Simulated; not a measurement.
# Ti²⁺ in [Ar] 3d2: an all-electron calculation

Aim: the levels, the sizes of the orbitals and the parts of the energy of the titanium ion Ti2+.

The numbers are computed with a radial shooting solver on a logarithmic mesh, Libxc functionals (non-relativistic Kohn-Sham, BP86, spin-polarised, spherical densities, point nucleus; open shells are filled with parallel spins first), except any that are marked as measured or tabulated.

**1. The system**

```
element       : titanium (Z = 22)
charge        : +2
electrons     : 20
configuration : [Ar] 3d2
```

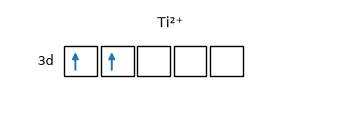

Occupation of the outer shells (arrows by Hund's rule).

**2. Self-consistent calculation**

The run's settings:

```text
Z 22
configuration [Ar] 3d2
relativity non-relativistic
functional b88,p86
spin polarised
nucleus point
```

On the command line:

```console
python run_ks.py task.json out
```

All runs below come from this command, one after another.

**Question.** What will this run give?

As calculated:

| quantity | value |
| --- | --- |
| total energy | -848.67920 hartree |
| exchange-correlation share of it | 4.92 % |
| −T/E | 0.9991 |
| highest occupied level | 3d up, -20.562 eV |
| most extended occupied level | 3d up, <r> = 1.41 bohr |
| radius at density 0.001 e/bohr³ | 3.12 bohr |
| maxima of the radial density | 3 |
| ionisation energy, NIST | 27.492 (exp.) eV |

What this shows: The radial density shows 3 maxima for 3 occupied principal shells. The ratio −T/E is 0.9991; for a non-relativistic Coulomb system it is 1 up to the kinetic part of correlation. Minus the highest eigenvalue, 20.562 eV, is 75 % of the tabulated ionisation energy (27.492 eV); the potential of a semilocal functional falls off too fast, so its top eigenvalue is too shallow. Open shells are spherical and high-spin; term and fine-structure splittings are not resolved.

**Sources of the measured values.**

NIST reports: ionisation energy of Ti²⁺ 27.4917 eV.

Run time: the run behind this took 0.15 s of wall time on one thread of Intel Xeon Platinum 8488C. The host was shared with other jobs.
